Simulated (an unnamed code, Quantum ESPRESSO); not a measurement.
# ScHO2: band edges in two programs

How far can the band-edge numbers of ScHO2 be trusted? Compute them twice, with different programs.

Main program and level: Quantum ESPRESSO 7.5 and the unnamed code; DFT PBEsol, scalar-relativistic, plane waves, PseudoDojo norm-conserving pseudopotentials.

## (1) Starting point

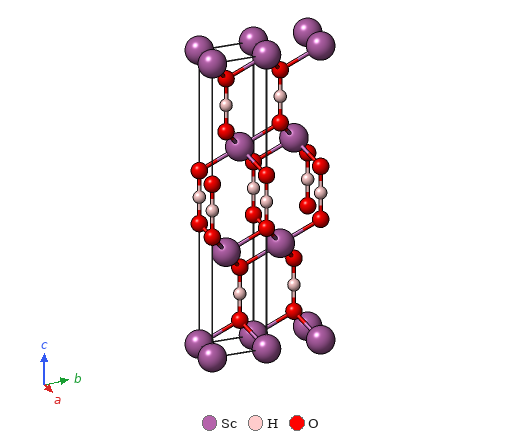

Start, viewed slightly off an axis; scandium purple, hydrogen pink, oxygen red. 1×2×1 cells are drawn. This picture shows the conventional cell, with its axes. Bonds to atoms that aren't drawn are left out. Some periodic images of atoms are drawn too.

## (2) Ground state, Quantum ESPRESSO

The self-consistent density of the unstrained cell, on which its band runs build.

The input, scf.in:

```
 &control
    calculation='scf',
    prefix='x',
    outdir='./tmp',
    pseudo_dir='./pseudo',
    tprnfor=.true.,
    tstress=.true.,
 /
 &system
    ibrav=0,
    nat=4,
    ntyp=3,
    ecutwfc=84.0,
    occupations='fixed',
    nbnd=14,
 /
 &electrons
    conv_thr=1.0d-12,
    mixing_beta=0.7,
    electron_maxstep=100,
 /
ATOMIC_SPECIES
 Sc     44.9559  Sc.upf
 H       1.0080  H.upf
 O      15.9990  O.upf
CELL_PARAMETERS angstrom
     1.596890184    0.921964978    4.475086184
    -1.596890184    0.921964978    4.475086184
     0.000000000   -1.843929955    4.475086184
ATOMIC_POSITIONS crystal
 Sc     0.000000000   0.000000000   0.000000000
 H      0.500000000   0.500000000   0.500000000
 O      0.590020012   0.590020012   0.590020012
 O      0.409979988   0.409979988   0.409979988
K_POINTS automatic
 9 9 9 0 0 0
```

Launch:

```
$ OMP_NUM_THREADS=1 mpirun -n 4 pw.x -nk 4 -in scf.in > scf.out
```

Log:

```text
Program PWSCF v.7.5

     This program is part of the open-source Quantum ESPRESSO suite
     for quantum simulation of materials; please cite
         "P. Giannozzi et al., J. Phys.:Condens. Matter 21 395502 (2009);
         "P. Giannozzi et al., J. Phys.:Condens. Matter 29 465901 (2017);
         "P. Giannozzi et al., J. Chem. Phys. 152 154105 (2020);
     in publications or presentations arising from this work. More details at

     Message from routine setup:
     using ibrav=0 with symmetry is DISCOURAGED, use correct ibrav instead

     G-vector sticks info
     --------------------
     sticks:   dense  smooth     PW     G-vecs:    dense   smooth      PW
     Sum        1399    1399    433                27781    27781    4845

     Using Slab Decomposition

     bravais-lattice index     =            0
     lattice parameter (alat)  =       9.1464  a.u.
     unit-cell volume          =     266.7711 (a.u.)^3
     number of atoms/cell      =            4
     number of atomic types    =            3
     number of electrons       =        24.00
     number of Kohn-Sham states=           14
     kinetic-energy cutoff     =      84.0000  Ry
     charge density cutoff     =     336.0000  Ry
     scf convergence threshold =      1.0E-12
     mixing beta               =       0.7000
     number of iterations used =            8  plain     mixing
     Exchange-correlation= PBESOL
                           (   1   4  10   8   0   0   0)

     celldm(1)=   9.146445  celldm(2)=   0.000000  celldm(3)=   0.000000
     celldm(4)=   0.000000  celldm(5)=   0.000000  celldm(6)=   0.000000

     crystal axes: (cart. coord. in units of alat)
               a(1) = (   0.329930   0.190485   0.924587 )
               a(2) = (  -0.329930   0.190485   0.924587 )
               a(3) = (   0.000000  -0.380970   0.924587 )

     reciprocal axes: (cart. coord. in units 2 pi/alat)
               b(1) = (  1.515474  0.874959  0.360521 )
               b(2) = ( -1.515474  0.874959  0.360521 )
               b(3) = (  0.000000 -1.749918  0.360521 )

     PseudoPot. # 1 for Sc read from file:
     ./pseudo/Sc.upf
     Pseudo is Norm-conserving + core correction, Zval = 11.0
     Using radial grid of 1642 points,  6 beta functions with:
                l(1) =   0
                l(2) =   0
                l(3) =   1
                l(4) =   1
                l(5) =   2
                l(6) =   2

     PseudoPot. # 2 for H  read from file:
     ./pseudo/H.upf
     Pseudo is Norm-conserving, Zval =  1.0
     Using radial grid of 1180 points,  3 beta functions with:
                l(1) =   0
                l(2) =   0
                l(3) =   1

     PseudoPot. # 3 for O  read from file:
     ./pseudo/O.upf
     Pseudo is Norm-conserving + core correction, Zval =  6.0
     Using radial grid of  936 points,  5 beta functions with:
                l(1) =   0
                l(2) =   0
                l(3) =   1
                l(4) =   1
                l(5) =   2

     atomic species   valence    mass     pseudopotential
     Sc               11.00    44.95590     Sc( 1.00)
     H                 1.00     1.00800     H ( 1.00)
     O                 6.00    15.99900     O ( 1.00)

     12 Sym. Ops., with inversion, found

   Cartesian axes

     site n.     atom                  positions (alat units)
         1        Sc     tau(   1) = (   0.0000000   0.0000000   0.0000000  )
         2        H      tau(   2) = (   0.0000000   0.0000000   1.3868810  )
         3        O      tau(   3) = (  -0.0000000   0.0000000   1.6365751  )
         4        O      tau(   4) = (   0.0000000   0.0000000   1.1371869  )

     number of k points=    85
                       cart. coord. in units 2pi/alat
        k(    1) = (   0.0000000   0.0000000   0.0000000), wk =   0.0027435
        k(    2) = (   0.0000000  -0.1944354   0.0400579), wk =   0.0164609
        k(    3) = (   0.0000000  -0.3888707   0.0801158), wk =   0.0164609
        k(    4) = (   0.0000000  -0.5833061   0.1201737), wk =   0.0164609
        k(    5) = (   0.0000000  -0.7777415   0.1602316), wk =   0.0164609
        k(    6) = (  -0.1683860  -0.0972177   0.0801158), wk =   0.0164609
        k(    7) = (  -0.1683860  -0.2916531   0.1201737), wk =   0.0329218
        k(    8) = (  -0.1683860  -0.4860884   0.1602316), wk =   0.0329218
        k(    9) = (  -0.1683860  -0.6805238   0.2002896), wk =   0.0329218
        k(   10) = (  -0.1683860   0.8749592  -0.1201737), wk =   0.0329218
        k(   11) = (  -0.1683860   0.6805238  -0.0801158), wk =   0.0329218
        k(   12) = (  -0.1683860   0.4860884  -0.0400579), wk =   0.0329218
        k(   13) = (  -0.1683860   0.2916531  -0.0000000), wk =   0.0164609
        k(   14) = (  -0.3367719  -0.1944354   0.1602316), wk =   0.0164609
        k(   15) = (  -0.3367719  -0.3888707   0.2002896), wk =   0.0329218
        k(   16) = (  -0.3367719  -0.5833061   0.2403475), wk =   0.0329218
[...]
k(   78) = (   0.0000000   1.3610476   0.0801158), wk =   0.0164609
        k(   79) = (   0.0000000   1.1666122   0.1201737), wk =   0.0164609
        k(   80) = (  -0.1683860  -0.0972177   0.4406370), wk =   0.0164609
        k(   81) = (  -0.1683860   1.4582653   0.1201737), wk =   0.0329218
        k(   82) = (  -0.1683860   1.2638299   0.1602316), wk =   0.0329218
        k(   83) = (   1.1787018   0.6805238  -0.2002896), wk =   0.0164609
        k(   84) = (   0.0000000  -0.0000000   0.4806949), wk =   0.0054870
        k(   85) = (   0.0000000   1.5554830   0.1602316), wk =   0.0164609

     Dense  grid:    27781 G-vectors     FFT dimensions: (  54,  54,  54)

     Initial potential from superposition of free atoms

     starting charge      23.9975, renormalised to      24.0000
     Starting wfcs are   19 randomized atomic wfcs

     per-process dynamical memory:    46.4 Mb

     Self-consistent Calculation

     iteration #  1     ecut=    84.00 Ry     beta= 0.70
     Davidson diagonalization with overlap
     ethr =  1.00E-02,  avg # of iterations =  2.0

     total energy              =    -163.75863841 Ry
     estimated scf accuracy    <       0.91703441 Ry

     iteration #  2     ecut=    84.00 Ry     beta= 0.70
     Davidson diagonalization with overlap
     ethr =  3.82E-03,  avg # of iterations =  4.7

     total energy              =    -163.74943063 Ry
     estimated scf accuracy    <       2.02702653 Ry

     iteration #  3     ecut=    84.00 Ry     beta= 0.70
     Davidson diagonalization with overlap
     ethr =  3.82E-03,  avg # of iterations =  4.3

     total energy              =    -164.18919961 Ry
[...]
k =-0.5052-0.2917 0.2403 (  3461 PWs)   bands (ev):

[...]
k =-0.5052-0.4861 0.2804 (  3470 PWs)   bands (ev):

[...]
k =-0.5052 1.0694-0.0401 (  3465 PWs)   bands (ev):

[...]
k =-0.5052 0.8750-0.0000 (  3473 PWs)   bands (ev):

[...]
k =-0.6735-0.3889 0.3205 (  3467 PWs)   bands (ev):

[...]
k =-0.6735 1.1666-0.0000 (  3468 PWs)   bands (ev):

[...]
k = 0.0000-0.0000 0.1202 (  3463 PWs)   bands (ev):

[...]
k = 0.0000-0.1944 0.1602 (  3468 PWs)   bands (ev):

[...]
k = 0.0000-0.3889 0.2003 (  3468 PWs)   bands (ev):

[...]
k = 0.0000-0.5833 0.2403 (  3479 PWs)   bands (ev):

[...]
k = 0.0000 0.9722-0.0801 (  3483 PWs)   bands (ev):

[...]
k = 0.0000 0.7777-0.0401 (  3482 PWs)   bands (ev):

[...]
k = 0.0000 0.5833-0.0000 (  3480 PWs)   bands (ev):

[...]
k = 0.0000 0.3889 0.0401 (  3464 PWs)   bands (ev):

[...]
k =-0.1684-0.0972 0.2003 (  3456 PWs)   bands (ev):

[...]
k =-0.1684-0.2917 0.2403 (  3468 PWs)   bands (ev):

[...]
k =-0.1684-0.4861 0.2804 (  3468 PWs)   bands (ev):

[...]
k =-0.1684 1.0694-0.0401 (  3478 PWs)   bands (ev):

[...]
k =-0.1684 0.8750-0.0000 (  3465 PWs)   bands (ev):

[...]
k =-0.1684 0.6805 0.0401 (  3480 PWs)   bands (ev):

[...]
k =-0.1684 0.4861 0.0801 (  3464 PWs)   bands (ev):

[...]
k =-0.3368-0.1944 0.2804 (  3457 PWs)   bands (ev):

[...]
k =-0.3368-0.3889 0.3205 (  3465 PWs)   bands (ev):

[...]
k =-0.3368 1.1666-0.0000 (  3468 PWs)   bands (ev):

[...]
k =-0.3368 0.9722 0.0401 (  3470 PWs)   bands (ev):

[...]
k =-0.3368 0.7777 0.0801 (  3467 PWs)   bands (ev):

[...]
k =-0.3368 0.5833 0.1202 (  3464 PWs)   bands (ev):

[...]
k =-0.5052-0.2917 0.3605 (  3450 PWs)   bands (ev):

[...]
k =-0.5052 1.2638 0.0401 (  3464 PWs)   bands (ev):

[...]
k =-0.5052 1.0694 0.0801 (  3469 PWs)   bands (ev):

[...]
k =-0.5052 0.8750 0.1202 (  3469 PWs)   bands (ev):

[...]
k =-0.5052 0.6805 0.1602 (  3475 PWs)   bands (ev):

[...]
k = 0.8419 0.4861-0.2804 (  3469 PWs)   bands (ev):

[...]
k = 0.8419 0.2917-0.2403 (  3468 PWs)   bands (ev):

[...]
k = 0.8419 0.0972-0.2003 (  3473 PWs)   bands (ev):

[...]
k = 0.6735 0.3889-0.2003 (  3476 PWs)   bands (ev):

[...]
k = 0.6735 0.1944-0.1602 (  3468 PWs)   bands (ev):

[...]
k = 0.5052 0.2917-0.1202 (  3464 PWs)   bands (ev):

[...]
k = 0.0000-0.0000 0.2403 (  3454 PWs)   bands (ev):

[...]
k = 0.0000-0.1944 0.2804 (  3463 PWs)   bands (ev):

[...]
k = 0.0000-0.3889 0.3205 (  3457 PWs)   bands (ev):

[...]
k = 0.0000 1.1666-0.0000 (  3477 PWs)   bands (ev):

[...]
k = 0.0000 0.9722 0.0401 (  3464 PWs)   bands (ev):

[...]
k = 0.0000 0.7777 0.0801 (  3472 PWs)   bands (ev):

[...]
k =-0.1684-0.0972 0.3205 (  3475 PWs)   bands (ev):

[...]
k =-0.1684-0.2917 0.3605 (  3463 PWs)   bands (ev):

[...]
k =-0.1684 1.2638 0.0401 (  3463 PWs)   bands (ev):

[...]
k =-0.1684 1.0694 0.0801 (  3464 PWs)   bands (ev):

[...]
k =-0.1684 0.8750 0.1202 (  3476 PWs)   bands (ev):

[...]
k =-0.3368-0.1944 0.4006 (  3456 PWs)   bands (ev):

[...]
k =-0.3368 1.3610 0.0801 (  3464 PWs)   bands (ev):

[...]
k =-0.3368 1.1666 0.1202 (  3470 PWs)   bands (ev):

[...]
k =-0.3368 0.9722 0.1602 (  3476 PWs)   bands (ev):

[...]
k = 1.0103 0.5833-0.2403 (  3460 PWs)   bands (ev):

[...]
k = 1.0103 0.3889-0.2003 (  3464 PWs)   bands (ev):

[...]
k = 0.8419 0.4861-0.1602 (  3466 PWs)   bands (ev):

[...]
k = 0.0000-0.0000 0.3605 (  3475 PWs)   bands (ev):

[...]
k = 0.0000-0.1944 0.4006 (  3454 PWs)   bands (ev):

[...]
k = 0.0000 1.3610 0.0801 (  3455 PWs)   bands (ev):

   -40.7222 -19.6066 -19.5432 -19.3157 -10.6216  -9.7917   0.9680   3.4919
[...]
k = 0.0000 1.1666 0.1202 (  3458 PWs)   bands (ev):

   -40.6988 -19.7828 -19.5207 -19.3545 -10.6780  -9.5091   0.8675   3.3578
[...]
k =-0.1684-0.0972 0.4406 (  3465 PWs)   bands (ev):

   -40.7427 -19.6505 -19.3513 -19.2815 -10.6886  -9.9283   1.1081   3.5246
[...]
k =-0.1684 1.4583 0.1202 (  3462 PWs)   bands (ev):

   -40.7284 -19.6128 -19.4869 -19.3126 -10.6218  -9.8557   1.0351   3.6345
     3.7496   4.1693   5.3367   5.6701  11.0484  11.4750

          k =-0.1684 1.2638 0.1602 (  3461 PWs)   bands (ev):

   -40.7065 -19.6829 -19.5500 -19.3659 -10.6725  -9.5833   0.8851   3.6865
     3.8907   4.1898   5.0178   5.3684  10.9545  11.6091

          k = 1.1787 0.6805-0.2003 (  3452 PWs)   bands (ev):

   -40.7222 -19.6049 -19.5447 -19.3159 -10.6408  -9.7743   0.9828   3.7611
     3.8292   4.0624   5.1603   5.6512  10.8712  11.7320

          k = 0.0000-0.0000 0.4807 (  3483 PWs)   bands (ev):

   -40.7507 -19.6738 -19.2678 -19.2678 -10.5983 -10.1202   1.4060   3.5584
     3.5584   3.6093   6.0656   6.0656  11.1702  11.1702

          k = 0.0000 1.5555 0.1602 (  3470 PWs)   bands (ev):

   -40.7427 -19.6523 -19.3512 -19.2814 -10.5373 -10.0988   1.3076   3.5657
     3.6264   3.7968   5.7568   5.9527  11.0821  11.3441

     highest occupied, lowest unoccupied level (ev):     6.1964   10.2917

!    total energy              =    -164.19844345 Ry
     estimated scf accuracy    <          2.7E-13 Ry

     The total energy is the sum of the following terms:
     one-electron contribution =     -65.28685340 Ry
     hartree contribution      =      43.58948746 Ry
     xc contribution           =     -33.40441944 Ry
     ewald contribution        =    -109.09665807 Ry

     convergence has been achieved in  14 iterations

     Forces acting on atoms (cartesian axes, Ry/au):

     atom    1 type  1   force =    -0.00000000    0.00000000   -0.00000000
     atom    2 type  2   force =     0.00000000    0.00000000    0.00000000
     atom    3 type  3   force =     0.00000000   -0.00000000    0.00001043
     atom    4 type  3   force =    -0.00000000    0.00000000   -0.00001043

     Total force =     0.000015     Total SCF correction =     0.000001

     Computing stress (Cartesian axis) and pressure

          total   stress  (Ry/bohr**3)                   (kbar)     P=       -0.28
  -0.00000204  -0.00000000  -0.00000000           -0.30       -0.00       -0.00
  -0.00000000  -0.00000204   0.00000000           -0.00       -0.30        0.00
  -0.00000000   0.00000000  -0.00000170           -0.00        0.00       -0.25

     Writing all to output data dir ./tmp/x.save/ :
     XML data file, charge density, pseudopotentials, collected wavefunctions

   JOB DONE.
```

Elapsed: 67 s, on 4 MPI ranks of Arm Neoverse V1, shared host; peak memory 0.1 GiB; 4.5 min of CPU time.

Numbers from this step:

```yaml
free_energy: -2234.0336 eV
energy_per_atom: -558.5084 eV
volume_per_atom: 9.883 Å³
pressure: -0.02833 GPa
gap_on_the_ground_state_mesh: 4.095 eV
```

At this level the gap is 4.10 eV on the k-mesh of the self-consistent run, which can miss the band edges.

[end of part 1 of 4]

[Launcher and loader lines and one remark on files are left out of these logs.]

[Logs are printed without paths, hosts, clocks, repeated set-up lines and the standing remarks that a program may print on its own settings, such as how far it seeks lower states.]

[Hosts, paths, dates, database ids (printed as entryN), source tags and the programs' standing remarks are cut or masked in the printed files.]
